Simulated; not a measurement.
# Charge state +1 of Pt_Al in Al2O3 (R-3c), part 2 of 2

Aim: the structure, spin and electronic states of Pt_Al in Al2O3 (R-3c) with charge +1. The model is a cell of 80 host atoms with 1 Al taken out and 1 Pt put in.

Plane-wave PAW DFT, PBEsol; relaxation and single points of a defect supercell at fixed charge in a uniform background.

So far: Starting point; Relaxation, PBEsol.

## (3) Single point

Level of this step: plane-wave PAW DFT, PBEsol; single point of a charged defect supercell on the structure relaxed with PBEsol; PAW set soft_1.

Defect states can disperse in a cell of this size, so the energy is taken again at a 2×2×2 shifted mesh, on the relaxed structure. This run also reports how far each state near the gap is spread.

The sampling is now a 2×2×2 shifted mesh.

The input, qp1.point/input.yaml:

```yaml
crystal:
  checkpoint: "../qp1.relax.run"
  host: checkpoint
total_charge: 1
basis:
  ecutwfc: 420
  xc_grid: 2
hamiltonian:
  xc: pbesol
  pseudopotentials: { kind: paw, paw: { folder: soft_1 }, xc_functional: pbe }
kpoints:
  mp_grid: { grid: [2, 2, 2], shift: [0.5, 0.5, 0.5] }
scf:
  occupations: { method: fermi_dirac, width: 0.01 }
  max_iter: 80
output:
  forces: true
  eigenvalues: true
  charged_corrections:
    epsilon: [3.29, 3.29, 3.26]
    static_epsilon: [9.66, 9.66, 11.75]
    defect_position: [0.426023, 0.426023, 0.426023]
  eigenstates: { localisation: true }
  populations: true
  band_densities: [{ bands: [v1, v1] }, { bands: [c1, c1] }]
  write_density: true
  write_potential: true
  volumetric_format: npy
checkpoint:
  read: "../qp1.relax.run"
  write: "../qp1.point.run"
  compress: false
  write_wavefunctions: false
  write_every: 100000
```

On the command line:

```
$ dft run input.yaml --threads 4 --pin off --max-ram 7536MiB --backend cpu --events-out ev --progress --plain --runs-dir out
```

Numbers of over 12 decimals in the logs are rounded to 6 here.

The program printed:

```text
[...]
Warning: the atoms were moved onto the symmetric positions of the space group found under crystal.symmetry.tolerance 1.0e-5 (fractional; [...]
Warning: checkpoint.read: the run can stay near the saved state's solution: 70 site(s) moved relative to the saved geometry (max |Δs| = 5.558e-6 fractional); [...]
crystal.checkpoint: the structure is that of <dir>, a `relax` run, at its step 5: its result, under pbesol at a charge of 1 e; 80 atoms read, 0 with a starting moment; crystal.structure_sha256 for this input is
[...]
Crystal: 80 atoms, lattice volume = 684.717 Å³
Basis set: ecut = 420 eV, 13355 PW (Γ), exchange–correlation on 144×144×144 points (8 copies of the dense FFT grid, shifted against one another)
Bands: 279, of which v1, the nominal top of the filled ones, is band 199 counted from 1 (198 counted from 0)
Symmetry: 3 space group operations
[...]
k-points: 2 of 8 (time reversal used)
[...]
iter 1 solved again at ethr=2.01e-7 eV; its pass at ethr=3.10e-3 eV (dr2=7.99e-4 eV) is discarded
[...]
SCF iter   6: F=-55694.340315 eV  HF=-55694.340315 eV  |F-HF|=7.13e-10  |Δ(HF+E_count)|=  5.89e-10  Δρ=5.73e-7  dr2=2.22e-9  ethr=6.14e-12  ⟨swp⟩=15.5  Hψ=3806  notcnv=0
SCF 1 converged in 6 iterations: F = -55694.340315 eV  dr2 = 2.22e-9
[...]
SCF converged after 6 iterations
Free energy (F): -55694.340315 eV
[...]
Internal energy: -55694.340315 eV  (E = F + TS)
E sigma→0 (E₀):  -55694.340315 eV
Fermi energy:    9.924618 eV
[...]
--- Forces (eV/Å), atoms counted from 1 ---
  atom   1  Al    -0.00000000    -0.00000000     0.00152463
  atom   2  Pt    -0.00000000     0.00000000    -0.01616139
  [... 15 atoms left out ...]
  atom  18  O      0.00527615     0.00694968    -0.00256213
  [... 1 atom left out ...]
  atom  20  O     -0.00869610     0.01331305     0.01102289
  [... 4 atoms left out ...]
  atom  25  O      0.00338052    -0.00804412    -0.00256213
  atom  26  O      0.01587749     0.00087452     0.01102289
  [... 6 atoms left out ...]
  atom  33  Al     0.00704084     0.00379789     0.00736452
  [... 13 atoms left out ...]
  atom  47  O     -0.00865667     0.00109444    -0.00256213
  [... 1 atom left out ...]
  atom  49  O     -0.00718139    -0.01418757     0.01102289
  [... 3 atoms left out ...]
  atom  53  Al    -0.00680949     0.00419860     0.00736452
  [... 27 atoms left out ...]
  max |Σ_I F_I| component: 5.16e-6 eV/Å
[...]
F Makov-Payne    = n/a  (the rows are of the electrons' constant alone; dft place-levels tells what screens the charge)
[...]
--- Band table (eV) ---
[...]
--- Löwdin populations: 80 sites ---
  site symbol       q [e]
     0     Al      1.7622
     1     Pt     16.4709
  [... 15 atoms left out ...]
    17      O      6.6827
  [... 1 atom left out ...]
    19      O      6.6980
  [... 4 atoms left out ...]
    24      O      6.6827
    25      O      6.6980
  [... 6 atoms left out ...]
    32     Al      1.7634
  [... 13 atoms left out ...]
    46      O      6.6827
  [... 1 atom left out ...]
    48      O      6.6980
  [... 3 atoms left out ...]
    52     Al      1.7634
  [... 27 atoms left out ...]
  spilling = 0.007612 (of n_electrons = 398.000000)
--- Band densities, each state counted as filled ---
  window                                       electrons  max residual (eV)  cut levels
  bands: [v1, v1]                               2.000000             1.1e-9           0
  bands: [c1, c1]                               2.000000             1.1e-5           0
```

The job ended after 36 s (4 threads of Arm Neoverse V1, shared host; peak memory 2.2 GiB).

The column dr2 measures how far the density is from self-consistency, as an energy; F and HF (Harris–Foulkes) agree once it is small.

Under PBEsol at a 2×2×2 shifted mesh the largest force component on this structure is 0.02 eV/Å.

States next to the filling edge at the first k-point, on the run's own zero (eigenstates.tsv). The participation number counts the atoms that a state is spread over, of 80; bands count from 0.

```tsv
spin	band	energy (eV)	occupation	participation	largest share on	share
both	193	7.642	2.00	27.6	O35	0.06
both	194	7.776	2.00	49.0	O36	0.03
both	195	7.801	2.00	45.9	O37	0.04
both	196	8.131	2.00	6.6	Pt2	0.35
both	197	8.156	2.00	6.3	Pt2	0.36
both	198	8.229	2.00	5.1	Pt2	0.41
both	199	11.584	0.00	3.9	Pt2	0.48
both	200	11.596	0.00	3.9	Pt2	0.47
both	201	14.185	0.00	77.9	O18	0.02
both	202	15.665	0.00	75.6	Al1	0.02
both	203	16.699	0.00	60.5	Al1	0.04
```

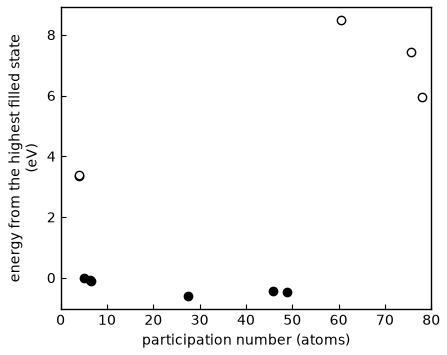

States next to the filling edge at the first k-point: energy against spread. Filled marks are occupied, open marks empty.

Under PBEsol at the first k-point of a 2×2×2 shifted mesh, the highest filled state is spread over 5 of 80 atoms, and the lowest empty one, 3.35 eV above it, is spread over 4 of 80 atoms.

Valence electrons by atom (Löwdin), nearest atoms first, with the excess over far atoms of the same element, which can also hold differences between inequivalent host sites (the log counts sites from 0):

```tsv
atom	distance from the centre (Å)	electrons	excess
Pt2	0.08	16.471	-
O20	1.95	6.698	-0.072
O26	1.95	6.698	-0.072
O49	1.95	6.698	-0.072
O25	2.05	6.683	-0.087
O18	2.05	6.683	-0.087
O47	2.05	6.683	-0.087
Al1	2.77	1.762	0.025
```

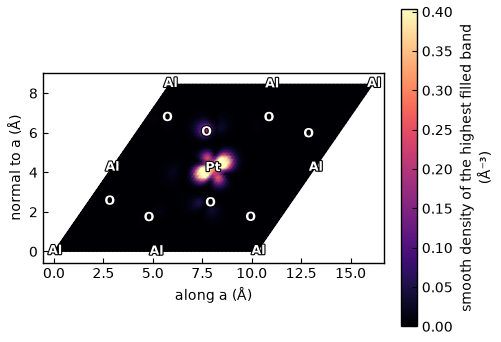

Smooth density of the highest filled band in the ac plane at fractional y = 0.426, through the centre, with atoms of Pt and O and Al within 0.45 Å of it.

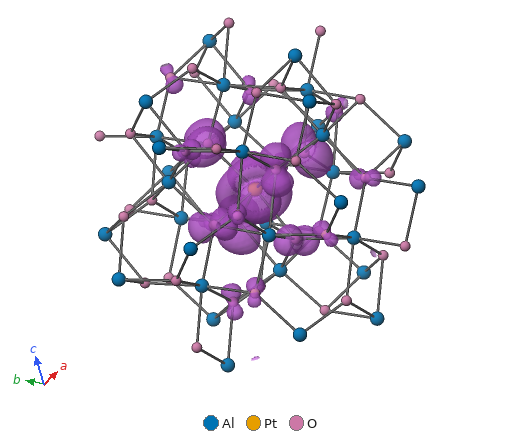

Surface of smooth density of the highest filled band = 0.022 Å⁻³, which holds about 70 % of the integral of its size. Atoms within 5.5 Å of the centre are drawn.

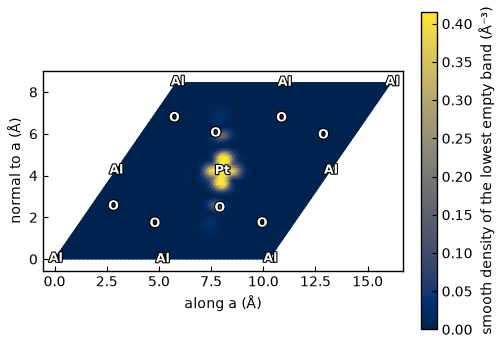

Smooth density of the lowest empty band in the ac plane at fractional y = 0.426, through the centre, with atoms of Pt and O and Al within 0.45 Å of it.

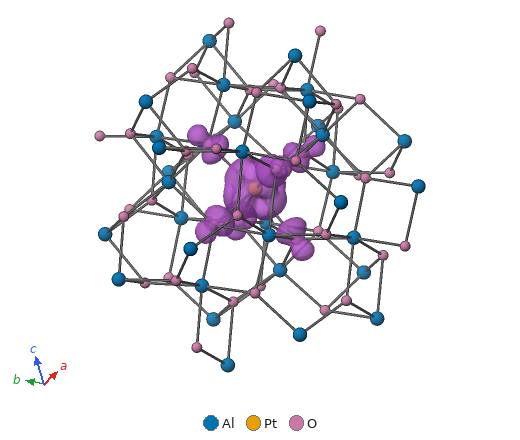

Surface of smooth density of the lowest empty band = 0.058 Å⁻³, which holds about 70 % of the integral of its size. Atoms within 5.5 Å of the centre are drawn.

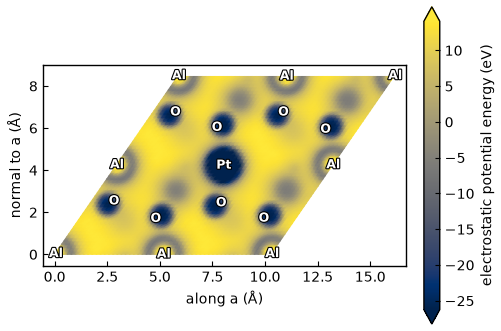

Electrostatic potential energy in the ac plane at fractional y = 0.426, through the centre, with atoms of Pt and O and Al within 0.45 Å of it. With pseudopotentials it is smooth inside the atoms' cores, unlike the true potential.

## (4) What came out

| Property | Result |
| --- | --- |
| charge | +1 |
| total moment | none, the run has no spin polarisation |
| energy gained in the first finished relaxation of this state as set up | 3.06 eV, from the randomly displaced start |
| largest displacement from the ideal sites | 0.11 Å |
| neighbours of Pt2 | O 1.99, O 1.99, O 1.99, O 2.00, O 2.00, O 2.00 Å |
| correction by place-levels, image charge and alignment (PBEsol) | 0.59 eV |
| move of Pt2 off its site | 0.08 Å |
| highest filled state at the first k-point | spread over 5 of 80 atoms |
| lowest empty state at the first k-point | 3.35 eV above it, spread over 4 of 80 atoms |

In words: At charge +1 the cell relaxes by 3.06 eV from its start (a figure that depends in part on that start) in its first finished relaxation; after the last one (PBEsol) atoms stand up to 0.11 Å from the ideal sites; at the first k-point the highest filled state is spread over 5 of 80 atoms and the lowest empty one lies 3.35 eV above it. place-levels (PBEsol) holds charge +1 at 0 μB (lowest) and 2 μB (2.70 eV over the lowest), and puts (+1/0) at 3.23 eV above the valence top, with a gap of 6.04 eV. The energy fell by 3.059 eV from the randomly displaced start; against the sites as typed, Al1 ends farthest off, by 0.11 Å, once the mean shift is taken out. Against a neutral run at the same places, place-levels reads the difference in charge as narrow (1.11 Å where it is widest against the cell, wide from 1.36 Å); the carrier so read can be that of either run. Keep in mind: PBEsol makes the gap too small and tends to spread out bound carriers; spin–orbit coupling, which can matter with heavy atoms, is left out.

[Logs are printed without paths, hosts, clocks, repeated set-up lines and the standing remarks that a program may print on its own settings, such as how far it seeks lower states.]

[Hosts, paths, dates, database ids (printed as entryN), source tags and the programs' standing remarks are cut or masked in the printed files.]

[A defect's name tells the site on which it was built; relaxed atoms can leave that site.]

[For some hosts the program warned that the k-mesh of the response run may be too coarse for force constants and the static dielectric constant; such warnings are not shown here.]
